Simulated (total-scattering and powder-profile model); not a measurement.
# How far must one measure? G(r) of CaMn₂O₄ and the range of Q

CaMn₂O₄, triclinic, space group P1̄ (No. 2); a = 3.285 Å, b = 4.993 Å, c = 5.861 Å, α = 68.0°, β = 80.5° and γ = 82.2° (computed by DFT). G(r) was computed from the structure for neutrons, with the data cut at Q = 12 and 25 Å⁻¹.

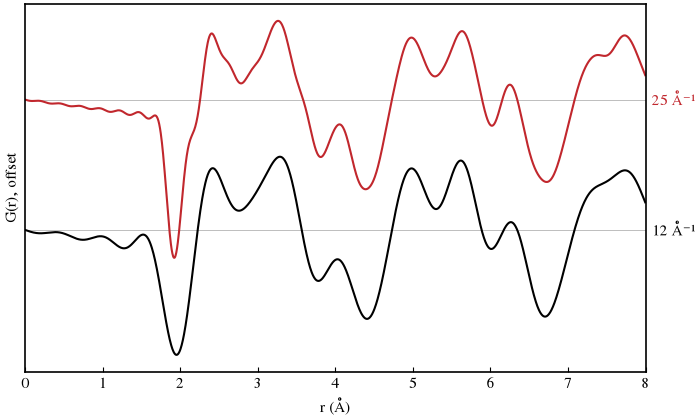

Two distances can be told apart only if they differ by about π/Q_max, which is 0.26 Å at 12 Å⁻¹ and 0.13 Å at 25 Å⁻¹. Thermal motion sets another limit: the pairs at the first distance alone give a peak about 0.18 Å wide, however far the data go. The cut also leaves ripples around every peak, with a period of about 2π/Q_max, 0.52 Å in the lowest curve. They are no distances, though they look like small peaks. The structure is taken as given: this run doesn't tell whether it is the form that the compound takes at room conditions.
